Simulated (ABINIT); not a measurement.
Run report: CsCrN, hubbard response calculation (part 1 of 4)

The run: hubbard response calculation of CsCrN (P-6m2, 3 atoms in the cell). Method and program: Kohn-Sham DFT of a periodic cell, PBE, DFT+U, unnamed-code PAW PBE default generated set, frozen core, spin-polarised (ABINIT 10.8.3).

The structure was made by swapping elements on the sites of another compound; it need not be a known phase.

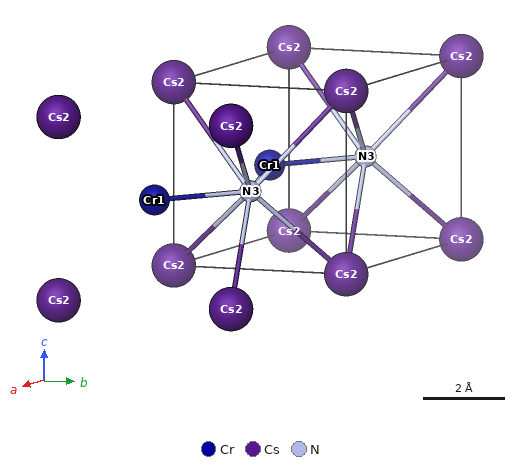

The structure (ball-and-stick view of the cell of the calculation, repeated 2 × 1 × 1, seen at an oblique angle; atoms are numbered from 1 in the order of the input). An atom can appear more than once, as a periodic image.

## Input file
```
# Datasets
ndtset 3

# Pseudopotentials
pp_dirpath "./"
pseudos "Cr.GGA_PBE-dft.xml, Cs.GGA_PBE-dft.xml, N.GGA_PBE-dft.xml"

# Structure
acell 3*1.0 Angstrom
rprim
     4.3508582100     0.0000000000     0.0000000000
    -2.1754291000     3.7679537400     0.0000000000
     0.0000000000     0.0000000000     4.7061757400
ntypat 3
znucl 24 55 7
natom 3
typat 1 2 3
xred
            2/3            1/3            1/2
            0.0            0.0            0.0
            1/3            2/3            1/2

# Plane-wave basis
ecut 14.0
pawecutdg 28.0
pawxcdev 0

# k points
kptopt 2
ngkpt 4 4 3
nshiftk 1
shiftk 0.0 0.0 0.0

# Exchange and correlation
ixc 11

# Bands and occupations
nband 19
occopt 3
tsmear 0.05 eV

# Spin
nsppol 2
spinat
     0.0000000000     0.0000000000     3.0000000000
     0.0000000000     0.0000000000     0.0000000000
     0.0000000000     0.0000000000     0.0000000000
nsym 1

# DFT+U
usepawu 1
lpawu 2 -1 -1
upawu 0.0 0.0 0.0 eV
jpawu 0.0 0.0 0.0 eV
dmatpuopt 2

# SCF cycle
nstep 120
tolvrs 1.0e-9

# Output
prteig 0
prtebands 0
prtden 0
prtwf 0

# Linear response
irdwfk 1
macro_uj 1
pawujat 1
pawujv1 -0.1 eV
pawujv2 0.05 eV
pawujv3 0.1 eV
```

## File gs.abi
```
# Pseudopotentials
pp_dirpath "./"
pseudos "Cr.GGA_PBE-dft.xml, Cs.GGA_PBE-dft.xml, N.GGA_PBE-dft.xml"

# Structure
acell 3*1.0 Angstrom
rprim
     4.3508582100     0.0000000000     0.0000000000
    -2.1754291000     3.7679537400     0.0000000000
     0.0000000000     0.0000000000     4.7061757400
ntypat 3
znucl 24 55 7
natom 3
typat 1 2 3
xred
            2/3            1/3            1/2
            0.0            0.0            0.0
            1/3            2/3            1/2

# Plane-wave basis
ecut 14.0
pawecutdg 28.0
pawxcdev 0

# k points
kptopt 2
ngkpt 4 4 3
nshiftk 1
shiftk 0.0 0.0 0.0

# Exchange and correlation
ixc 11

# Bands and occupations
nband 19
occopt 3
tsmear 0.05 eV

# Spin
nsppol 2
spinat
     0.0000000000     0.0000000000     3.0000000000
     0.0000000000     0.0000000000     0.0000000000
     0.0000000000     0.0000000000     0.0000000000
nsym 1

# DFT+U
usepawu 1
lpawu 2 -1 -1
upawu 0.0 0.0 0.0 eV
jpawu 0.0 0.0 0.0 eV
dmatpuopt 2

# SCF cycle
nstep 120
tolvrs 1.0e-9

# Output
prteig 0
prtebands 0
prtden 0
```

Hardware: 1 thread of Intel Xeon (Granite Rapids), 64 GiB of memory available, shared host.

Command:
```bash
abinit gs.abi > log 2>&1
ln -s gso_WFK runi_DS1_WFK
ln -s gso_WFK runi_DS2_WFK
ln -s gso_WFK runi_DS3_WFK
abinit run.abi > log 2>&1
lruj runo_DS1_LRUJ.nc runo_DS2_LRUJ.nc runo_DS3_LRUJ.nc > lruj.log 2>&1
```

## The program's output
```
.Version 10.8.3 of ABINIT
 DATASET    1 : space group P1 (#  1); Bravais aP (primitive triclinic)
================================================================================
 Values of the parameters that define the memory need for DATASET  1.
     intxc =       0    ionmov =       0      iscf =      17    lmnmax =      33
     lnmax =       9     mgfft =      30  mpssoang =       4    mqgrid =    3001
     natom =       3  nloc_mem =       2    nspden =       2   nspinor =       1
    nsppol =       2      nsym =       1    n1xccc =       1    ntypat =       3
    occopt =       3   xclevel =       2
       mpw =        1307          nfft =       27000          nkpt =          26
 PAW method is used; the additional fine FFT grid is defined by:
   mgfftf=        45    nfftf =     72000
================================================================================
================================================================================

 DATASET    2 : space group P1 (#  1); Bravais aP (primitive triclinic)
================================================================================
 Values of the parameters that define the memory need for DATASET  2.
     intxc =       0    ionmov =       0      iscf =      17    lmnmax =      33
     lnmax =       9     mgfft =      30  mpssoang =       4    mqgrid =    3001
     natom =       3  nloc_mem =       2    nspden =       2   nspinor =       1
    nsppol =       2      nsym =       1    n1xccc =       1    ntypat =       3
    occopt =       3   xclevel =       2
       mpw =        1307          nfft =       27000          nkpt =          26
 PAW method is used; the additional fine FFT grid is defined by:
   mgfftf=        45    nfftf =     72000
================================================================================
================================================================================

 DATASET    3 : space group P1 (#  1); Bravais aP (primitive triclinic)
================================================================================
 Values of the parameters that define the memory need for DATASET  3.
     intxc =       0    ionmov =       0      iscf =      17    lmnmax =      33
     lnmax =       9     mgfft =      30  mpssoang =       4    mqgrid =    3001
     natom =       3  nloc_mem =       2    nspden =       2   nspinor =       1
    nsppol =       2      nsym =       1    n1xccc =       1    ntypat =       3
    occopt =       3   xclevel =       2
       mpw =        1307          nfft =       27000          nkpt =          26
 PAW method is used; the additional fine FFT grid is defined by:
   mgfftf=        45    nfftf =     72000
================================================================================
================================================================================

--------------------------------------------------------------------------------
------------- Echo of variables that govern the present computation ------------
--------------------------------------------------------------------------------
 -outvars: echo values of preprocessed input variables --------
            acell      1.8897261259E+00  1.8897261259E+00  1.8897261259E+00 Bohr
              amu      5.19961000E+01  1.32905430E+02  1.40067400E+01
         atvshift1      -0.00367   -0.00367   -0.00367   -0.00367   -0.00367
                        -0.00367   -0.00367   -0.00367   -0.00367   -0.00367
                         0.00000    0.00000    0.00000    0.00000    0.00000
                         0.00000    0.00000    0.00000    0.00000    0.00000
                         0.00000    0.00000    0.00000    0.00000    0.00000
                         0.00000    0.00000    0.00000    0.00000    0.00000
         atvshift2       0.00184    0.00184    0.00184    0.00184    0.00184
                         0.00184    0.00184    0.00184    0.00184    0.00184
                         0.00000    0.00000    0.00000    0.00000    0.00000
                         0.00000    0.00000    0.00000    0.00000    0.00000
                         0.00000    0.00000    0.00000    0.00000    0.00000
                         0.00000    0.00000    0.00000    0.00000    0.00000
         atvshift3       0.00367    0.00367    0.00367    0.00367    0.00367
                         0.00367    0.00367    0.00367    0.00367    0.00367
                         0.00000    0.00000    0.00000    0.00000    0.00000
                         0.00000    0.00000    0.00000    0.00000    0.00000
                         0.00000    0.00000    0.00000    0.00000    0.00000
                         0.00000    0.00000    0.00000    0.00000    0.00000
           diemix      4.50000000E-01
             ecut      1.40000000E+01 Hartree
           irdwfk           1
              ixc          11
           jdtset        1    2    3
           kptopt           2
         kptrlatt        4    0    0      0    4    0      0    0    3
          kptrlen      2.66801497E+01
            lpawu           2      -1      -1
         macro_uj        1
            natom           3
            nband          19
        natvshift        5
           ndtset           3
            ngfft          30      30      30
          ngfftdg          40      40      45
             nkpt          26
           nspden           2
           nsppol           2
            nstep         120
             nsym           1
           ntypat           3
           occopt           3
        pawecutdg      2.80000000E+01 Hartree
           pawujv1    -3.6749322176E-03 Hartree
           pawujv2     1.8374661088E-03 Hartree
           pawujv3     3.6749322176E-03 Hartree
         pawxcdev           0
           prtden           0
        prtebands           0
           prteig           0
            prtwf           0
            rprim      4.3508582100E+00  0.0000000000E+00  0.0000000000E+00
                      -2.1754291000E+00  3.7679537400E+00  0.0000000000E+00
                       0.0000000000E+00  0.0000000000E+00  4.7061757400E+00
          spgroup           1
           spinat      0.0000000000E+00  0.0000000000E+00  3.0000000000E+00
                       0.0000000000E+00  0.0000000000E+00  0.0000000000E+00
                       0.0000000000E+00  0.0000000000E+00  0.0000000000E+00
           tolvrs      1.00000000E-09
           tsmear      1.83746611E-03 Hartree
            typat      1  2  3
          usepawu           1
           useylm           1
           xangst      2.1754291067E+00  1.2559845800E+00  2.3530878700E+00
                       0.0000000000E+00  0.0000000000E+00  0.0000000000E+00
                       3.3333329095E-09  2.5119691600E+00  2.3530878700E+00
            xcart      4.1109652179E+00  2.3734668746E+00  4.4466916245E+00
                       0.0000000000E+00  0.0000000000E+00  0.0000000000E+00
                       6.2990862855E-09  4.7469337491E+00  4.4466916245E+00
             xred      6.6666666667E-01  3.3333333333E-01  5.0000000000E-01
                       0.0000000000E+00  0.0000000000E+00  0.0000000000E+00
                       3.3333333333E-01  6.6666666667E-01  5.0000000000E-01
            znucl       24.00000   55.00000    7.00000

================================================================================

 chkinp: Checking input parameters for consistency, jdtset=   1.

 chkinp: Checking input parameters for consistency, jdtset=   2.

 chkinp: Checking input parameters for consistency, jdtset=   3.

================================================================================
== DATASET  1 ==================================================================

--- !DatasetInfo
iteration_state: {dtset: 1, }
dimensions: {natom: 3, nkpt: 26, mband: 19, nsppol: 2, nspinor: 1, nspden: 2, mpw: 1307, }
cutoff_energies: {ecut:  14.0, pawecutdg:  28.0, }
electrons: {nelect:   2.80000000E+01, charge:   0.00000000E+00, occopt:   3.00000000E+00, tsmear:   1.83746611E-03, }
meta: {optdriver: 0, ionmov: 0, optcell: 0, iscf: 17, paral_kgb: 0, }
...

 Exchange-correlation functional for the present dataset will be:
  GGA: Perdew-Burke-Ernzerhof functional - ixc=11
  J.P.Perdew, K.Burke, M.Ernzerhof, PRL 77, 3865 (1996)

 Real(R)+Recip(G) space primitive vectors, cartesian coordinates (Bohr,Bohr^-1):
 R(1)=  8.2219304  0.0000000  0.0000000  G(1)=  0.1216259  0.0702208  0.0000000
 R(2)= -4.1109652  7.1204006  0.0000000  G(2)=  0.0000000  0.1404415  0.0000000
 R(3)=  0.0000000  0.0000000  8.8933832  G(3)=  0.0000000  0.0000000  0.1124431
 Unit cell volume ucvol=  5.2064924E+02 bohr^3
 Angles (23,13,12)=  9.00000000E+01  9.00000000E+01  1.20000000E+02 degrees

 Coarse grid specifications (used for wave-functions):

 getcut: wavevector=  0.0000  0.0000  0.0000  ngfft=  30  30  30
         ecut(hartree)=     14.000   => boxcut(ratio)=   2.00274

 Fine grid specifications (used for densities):

 getcut: wavevector=  0.0000  0.0000  0.0000  ngfft=  40  40  45
         ecut(hartree)=     28.000   => boxcut(ratio)=   2.04241

--- Pseudopotential description ------------------------------------------------
- pspini: atom type   1  psp file is ./Cr.GGA_PBE-dft.xml
 Pseudopotential format is: paw10
 basis_size (lnmax)=  9 (lmn_size= 31), orbitals=   0   0   0   1   1   2   2   2   3
 Spheres core radius: rc_sph= 2.63805767
 Shapefunction is NUMERIC type: directly read from atomic data file
 Radius for shape functions =  2.63805767
 Compensation charge density is not taken into account in XC energy/potential

- pspini: atom type   2  psp file is ./Cs.GGA_PBE-dft.xml
 Pseudopotential format is: paw10
 basis_size (lnmax)=  9 (lmn_size= 33), orbitals=   0   0   0   1   1   2   2   3   3
 Spheres core radius: rc_sph= 2.63805767
 Shapefunction is NUMERIC type: directly read from atomic data file
 Radius for shape functions =  2.63805767
 Compensation charge density is not taken into account in XC energy/potential

- pspini: atom type   3  psp file is ./N.GGA_PBE-dft.xml
 Pseudopotential format is: paw10
 basis_size (lnmax)=  5 (lmn_size= 13), orbitals=   0   0   1   1   2
 Spheres core radius: rc_sph= 1.93318983
 Shapefunction is NUMERIC type: directly read from atomic data file
 Radius for shape functions =  1.93318983
 Compensation charge density is not taken into account in XC energy/potential

   2.17504108E+03                                ecore*ucvol(ha*bohr**3)
--------------------------------------------------------------------------------

-inwffil : will read wavefunctions from disk file runi_DS1_WFK

 ******************************************
 DFT+U Method used: FLL
 ******************************************

================================================================================

--- !BeginCycle
iteration_state: {dtset: 1, }
solver: {iscf: 17, nstep: 120, nline: 4, wfoptalg: 10, }
tolerances: {tolvrs: 1.00E-09, }
...

     iter   Etot(hartree)      deltaE(h)  residm     nres2   difmagsph maxmagsph
 ETOT  1  -117.78965317325    -1.178E+02 2.432E-06 2.254E-02 4.101E+00 4.101E+00
 ETOT  2  -117.78965821203    -5.039E-06 4.668E-06 2.923E-02 3.258E-02 4.068E+00
 ETOT  3  -117.78960952054     4.869E-05 5.004E-06 1.834E-04 1.610E-02 4.084E+00
 ETOT  4  -117.78960945586     6.468E-08 2.880E-06 1.367E-04 1.329E-03 4.083E+00
 ETOT  5  -117.78960938847     6.739E-08 6.359E-07 4.906E-05 4.074E-04 4.083E+00
 ETOT  6  -117.78960927498     1.135E-07 1.947E-06 5.194E-06 1.665E-04 4.083E+00
 ETOT  7  -117.78960929559    -2.061E-08 3.880E-07 2.537E-07 1.691E-04 4.084E+00
 ETOT  8  -117.78960930029    -4.702E-09 7.087E-07 1.717E-07 5.479E-05 4.084E+00
 ETOT  9  -117.78960930293    -2.646E-09 1.538E-07 9.568E-08 4.222E-05 4.084E+00
 ETOT 10  -117.78960930362    -6.887E-10 2.927E-07 2.513E-08 2.239E-05 4.084E+00
 ETOT 11  -117.78960930377    -1.481E-10 6.159E-08 3.155E-09 1.800E-05 4.084E+00
 ETOT 12  -117.78960930379    -1.830E-11 1.123E-07 5.435E-10 7.476E-06 4.084E+00

 At SCF step   12       nres2   =  5.44E-10 < tolvrs=  1.00E-09 =>converged.

 Cartesian components of stress tensor (hartree/bohr^3)
  sigma(1 1)=  4.44681229E-04  sigma(3 2)=  9.81953292E-14
  sigma(2 2)=  4.44681238E-04  sigma(3 1)= -5.37396243E-12
  sigma(3 3)= -1.03639430E-04  sigma(2 1)=  3.29435096E-10

--- !ResultsGS
iteration_state: {dtset: 1, }
comment   : Summary of ground state results
lattice_vectors:
- [  8.2219304,   0.0000000,   0.0000000, ]
- [ -4.1109652,   7.1204006,   0.0000000, ]
- [  0.0000000,   0.0000000,   8.8933832, ]
lattice_lengths: [   8.22193,    8.22193,    8.89338, ]
lattice_angles: [ 90.000,  90.000, 120.000, ] # degrees, (23, 13, 12)
lattice_volume:   5.2064924E+02
convergence: {deltae: -1.830E-11, res2:  5.435E-10, residm:  1.123E-07, diffor: null, }
etotal    :  -1.17789609E+02
entropy   :   0.00000000E+00
fermie    :   1.18030992E-01
cartesian_stress_tensor: # hartree/bohr^3
- [  4.44681229E-04,   3.29435096E-10,  -5.37396243E-12, ]
- [  3.29435096E-10,   4.44681238E-04,   9.81953292E-14, ]
- [ -5.37396243E-12,   9.81953292E-14,  -1.03639430E-04, ]
pressure_GPa:  -7.7056E+00
xred      :
- [  6.6667E-01,   3.3333E-01,   5.0000E-01, Cr]
- [  0.0000E+00,   0.0000E+00,   0.0000E+00, Cs]
- [  3.3333E-01,   6.6667E-01,   5.0000E-01,  N]
cartesian_forces: # hartree/bohr
- [ -1.19271168E-08,  -1.60834298E-09,   5.81333745E-09, ]
- [ -3.91225524E-09,   2.21124998E-10,  -3.69274343E-09, ]
- [  1.58393721E-08,   1.38721798E-09,  -2.12059402E-09, ]
force_length_stats: {min:   5.38432831E-09, max:   1.60407918E-08, mean:   1.15968881E-08, }
...

 Integrated electronic and magnetization densities in atomic spheres:
 ------------------------------------------------------------------------------------------------------------
 Radius=ratsph(iatom), smearing ratsm=  0.0000. Diff(up-dn)=approximate z local magnetic moment.
    Atom    Radius    up_density   dn_density  Total(up+dn)  Diff(up-dn)
    1 Cr   2.63806     8.426199     4.342555     12.768754     4.083644
    2 Cs   2.63806     3.385771     3.320121      6.705892     0.065651
    3  N   1.93319     1.922672     2.512943      4.435615    -0.590271
```

Run time: the ABINIT run behind this (3 atoms in its input) took 5.1 min (wall time) on one thread of Intel Xeon 6975P-C (Granite Rapids). The machine was shared with other jobs.
